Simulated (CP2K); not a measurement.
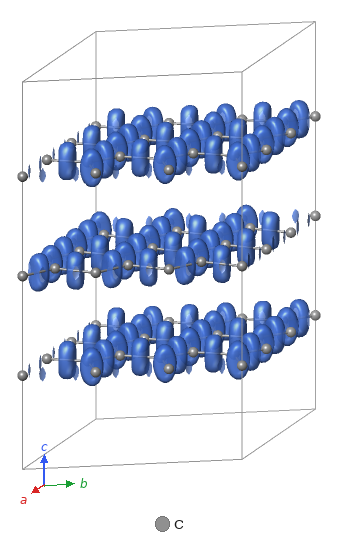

Figure 1: C (slab). Isosurface of the electron localisation function at 0.8 (blue), seen slightly off an axis. Core shells and regions of very low density are left out. Sticks mark near contacts.

Not relaxed (largest force 0.6 eV/Å).

Level of theory: CP2K 2026.2, Kohn-Sham DFT of a periodic cell, PBE, GTH-PBE with UZH-TZV2P basis.

In a pseudopotential calculation such maps are meaningful between the atoms, not at the nuclei.

Where are the electrons localised?

Answer. The surface consists of nine regions between bonded C–C atoms (shared pairs), counted in one cell of 6 atoms. Counts are for one cell; the picture repeats the cell along the surface. Along the contacts the grid gives the following. C–C (1.43 Å): the ELF peaks at about 0.95 between the atoms: a covalent bond.

Timing: the CP2K run behind this took 63 s (wall time) on 4 MPI ranks of Intel Xeon Platinum 8488C (Sapphire Rapids). Command: `OMP_NUM_THREADS=1 mpirun -n 4 cp2k.psmp -i c_workfunction.inp -o c_workfunction.out`. The host was shared with other jobs, which can slow a run.
